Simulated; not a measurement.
# CmAs: parallel and opposed starts, part 2 of 2

A self-consistent run ends on one state, which hangs on the start. Several orders of CmAs are therefore started and their energies compared.

Plane-wave spin-polarised DFT; first run at LDA; each input names its own settings.

So far, largest site moment (μB): step 2 (start 1: ferro +) 6.66.

In doubt: an open 5f shell, unless half filled, can sit in one of many states (steps 3, 4), so energies may not be the lowest and differences between runs may mislead.

### Step 3. Start 2: antiferro q=(0,1/2,1/2) +−

Level of this step: LDA; plane-wave spin-polarised DFT, collinear, default PAW files, self-consistent single point.

Wavevectors q are in fractions of the reciprocal vectors of the first cell as typed.

Opposed moments come next; the k mesh has the same density, so that energies compare.

This order needs a doubled cell of 4 atoms.

Input file input.yaml:

```yaml
crystal:
  lattice:
    - [0.0, 2.9505, 2.9505]
    - [5.901, 0.0, 5.901]
    - [5.901, 2.9505, 2.9505]
  atoms:
    - { symbol: Cm, position: [0.5, 0.0, 0.5], spin: 7.0 }
    - { symbol: Cm, position: [0.5, 0.5, 0.5], spin: -7.0 }
    - { symbol: As, position: [0.0, 0.0, 0.0] }
    - { symbol: As, position: [0.0, 0.5, 0.0] }
magnetization:
  spin_polarized: true
kpoints:
  mp_grid: { grid: [10, 5, 10] }
hamiltonian:
  xc: lda
scf:
  occupations: { method: fermi_dirac, width: 0.05 }
  lower_state_search: "off"
checkpoint:
  write: ground.run
  compress: false
  write_wavefunctions: false
  write_every: 100000
```

Launch:

```sh
$ dft run input.yaml --threads 4 --pin off --max-ram 8192MiB --backend cpu --events-out ev --progress --plain --runs-dir out
```

Numbers of over 12 decimals in the logs are rounded to 6 here.

The log of the run:

```text
basis.fft_grid_basis auto: the FFT boxes are laid along the combinations [[1, 0, 0], [0, 1, -1], [-1, 0, 1]] of the cell's own vectors, 4.173, 4.173 and 5.901 Å long. The dense box has 30×30×40 points. Along the cell's own vectors, as sized, it would have 30×60×50, 2.50 times as many. basis.fft_grid_basis: typed keeps the cell's own vectors: state it where this run's energies or levels are differenced outside the engine with another run's, or held beside a run that keeps those vectors.
[...]
Crystal: 4 atoms, lattice volume = 102.742 Å³
Basis set: ecut = 420 eV, 1963 PW (Γ), FFT grids on a1, a2−a3, −a1+a3
Bands: 48, of which v1, the nominal top of the filled ones, is band 33 counted from 1 (32 counted from 0)
Symmetry: 16 space group operations
[...]
k-points: 63 of 500
[...]
Starting moments: Σ|m| = 14 μB on 2 of 4 sites
Starting magnetic order: antiferromagnet; a translation exchanges its spin sublattices: spin-degenerate at every k-point
[...]
SCF iter   1: F=—  HF=-41115.609988 eV  |F-HF|=—  |Δ(HF+E_count)|=         —  Δρ=1.01e-1 (↑1.01e-1 ↓1.01e-1)  dr2=1.78e1  dr2_m=7.03e0  M=0.000 μB ∫|m|=12.260 μB  β_m=0.18  ethr=3.10e-3  ⟨swp⟩=5.4  Hψ=9872  notcnv=0  defer=38
[...]
SCF iter  14: F=-41115.819589 eV  HF=-41115.819589 eV  |F-HF|=1.46e-11  |Δ(HF+E_count)|=   3.79e-9  Δρ=5.77e-7 (↑5.77e-7 ↓5.77e-7)  dr2=1.16e-9  dr2_m=6.92e-12  M=0.000 μB ∫|m|=13.867 μB  ethr=5.51e-11  ⟨swp⟩=1.0  Hψ=7471  notcnv=0
SCF 1 converged in 14 iterations: F = -41115.819589 eV  dr2 = 1.16e-9
[...]
SCF converged after 14 iterations
an eigenvalue changed by more than its tolerance at an iteration that met the thresholds in force, so the SCF went on 1 time: the last check found none over its tolerance
Magnetization: 0.0000 μB (33.0000 up, 33.0000 down)
Absolute magnetization: 13.8662 μB (∫|ρ↑−ρ↓|, with the PAW one-centre terms)
[...]
Per-site moments (μB) at R_I (Å): [(6.611262, 1.217081), (-6.611262, 1.217081), (0.036810, 1.217081), (-0.036810, 1.217081)]
Free energy (F): -41115.819589 eV
[...]
Internal energy: -41115.815347 eV  (E = F + TS)
E sigma→0 (E₀):  -41115.817468 eV
Entropy (-TS):   -0.004241 eV (-1.060 meV/atom)
Fermi energy:    12.615421 eV
[...]
```

Wall time 4.1 s (4 threads of Intel Xeon 6975P-C (Granite Rapids), shared host); peak memory 0.74 GiB; 13 s of CPU time.

Site moment by atom:

```tsv
atom	site moment (μB)
Cm1	6.61
Cm2	-6.61
As3	0.04
As4	-0.04
```

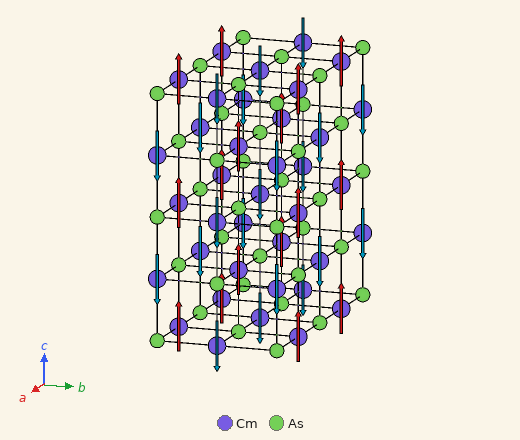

Site moment as arrows, the longest 6.61 μB. Up and down stand for the sign. Arrows give size and sign along the axis of quantisation, drawn up and down the page. The two directions have two colours. 2×1×2 conventional cells are drawn. Some periodic images of atoms are drawn too.

The run ends antiferromagnetic, with moments up to 6.61 μB.

### Step 4. Order 3, typed as antiferro q=(0,0,1/2) +−

A self-consistent run from these starting moments shows which magnetic state they lead to.

The cell is doubled to 4 atoms to hold this order.

This run holds the same structure in another cell (b 8.345 → 4.173 Å, c 7.227 → 8.345 Å, α 30.0 → 60.0°, β 54.7 → 60.0°).

input.yaml, the sections that differ from step 3:

```yaml
crystal:
  lattice:
    - [0.0, 2.9505, 2.9505]
    - [2.9505, 0.0, 2.9505]
    - [5.901, 5.901, 0.0]
  atoms:
    - { symbol: Cm, position: [0.5, 0.5, 0.25], spin: 7.0 }
    - { symbol: Cm, position: [0.5, 0.5, 0.75], spin: -7.0 }
    - { symbol: As, position: [0.0, 0.0, 0.0] }
    - { symbol: As, position: [0.0, 0.0, 0.5] }
kpoints:
  mp_grid: { grid: [10, 10, 5] }
# magnetization, hamiltonian, scf, checkpoint: as in step 3
```

The log of the run:

```text
[...]
Crystal: 4 atoms, lattice volume = 102.742 Å³
Basis set: ecut = 420 eV, 1973 PW (Γ)
Bands: 48, of which v1, the nominal top of the filled ones, is band 33 counted from 1 (32 counted from 0)
Symmetry: 12 space group operations
[...]
k-points: 58 of 500
[...]
Starting moments: Σ|m| = 14 μB on 2 of 4 sites
[...]
Absolute magnetization: 13.8929 μB (∫|ρ↑−ρ↓|, with the PAW one-centre terms)
[...]
Per-site moments (μB) at R_I (Å): [(6.620485, 1.217081), (-6.620485, 1.217081), (1.7515236569656158e-16, 1.217081), (-1.7085277783995645e-16, 1.217081)]
Free energy (F): -41115.803196 eV
[...]
Internal energy: -41115.798912 eV  (E = F + TS)
E sigma→0 (E₀):  -41115.801054 eV
Entropy (-TS):   -0.004284 eV (-1.071 meV/atom)
Fermi energy:    12.493580 eV
[...]
[key lines of the parts left out:]
SCF converged after 14 iterations
Magnetization: 0.0000 μB (33.0000 up, 33.0000 down)
```

It took 3.1 s on 4 threads; peak memory 0.73 GiB.

Site moment by atom:

```tsv
atom	site moment (μB)
Cm1	6.62
Cm2	-6.62
As3	0.00
As4	0.00
```

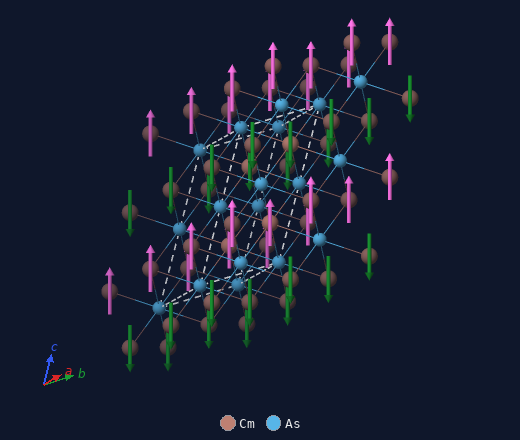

Site moment as arrows, the longest 6.62 μB. Up and down stand for the sign. Arrows give size and sign along the axis of quantisation, drawn up and down the page. The two directions have two colours. 2×1×1 cells are drawn. Some periodic images of atoms are drawn too.

The run ends antiferromagnetic, with moments up to 6.62 μB, 4.13 meV an atom above the first run in free energy.

### Step 5. Energies of the orders

Lowest of the starts tried; no proof of the ground state. Ranking, by row:

```tsv
typed order	final state	order kept	energy over the lowest (meV an atom)	energy (meV a magnetic atom)	largest moment (μB)	net moment (μB a cell)	atoms
ferro +	ferromagnetic	yes	0	0	6.661	6.949	2
antiferro q=(0,1/2,1/2) +-	antiferromagnetic	yes	0.037	0.073	6.611	0	4
antiferro q=(0,0,1/2) +-	antiferromagnetic	yes	4.135	8.27	6.62	0	4
```

### Step 6. Results

| Property | Result |
| --- | --- |
| lowest state found | ferromagnetic (typed ferro +) |
| largest site moment in that state | 6.66 μB |
| net moment a cell in that state | 6.95 μB |
| next state | antiferromagnetic, 0.0734 meV a magnetic atom higher |

What this shows: Of the runs that finished, the ferromagnetic state from the start «ferro +» lies lowest, with moments up to 6.66 μB, 0.073 meV a magnetic atom below the next, an antiferromagnetic state. The two lowest states lie so close that the mesh, the functional or spin–orbit coupling could swap them. The moments on Cm change by no more than 1 % between the orders, so they keep their size. The smearing matters: by the energies extrapolated to zero width, «antiferro q=(0,1/2,1/2) +−» would come first. These are free energies at a smearing of 0.05 eV; extrapolated to zero width the step to the next state is -0.335 meV a magnetic atom.

What this leaves open: Only free energies at a smearing of 0.05 eV are compared; with states at the Fermi level the differences shift at zero width. Only 3 distinct end states were reached, which is no proof of the ground state: further patterns and wavevectors are not in the ranking. The cell is a database entry; whether it is the phase that this substance takes at low temperature was not checked, so the results belong to this structure alone. The program's own search for lower states was off in the run that this rests on. Open f shells have many stationary orbital fillings and no spin–orbit coupling acts here, so the state need not be the lowest and spin-only moments miss the orbital part.

[Logs and program files are shortened in this print: banners, set-up blocks, solver, clock and traceback lines can be left out without a mark of their own.]

[Logs are printed without paths, hosts, clocks, repeated set-up lines and the standing remarks that a program may print on its own settings, such as how far it seeks lower states.]

[Hosts, paths, dates, database ids (printed as entryN), source tags and the programs' standing remarks are cut or masked in the printed files.]

[Where a cell is said to come from a database of computed structures, the database is the Materials Project.]
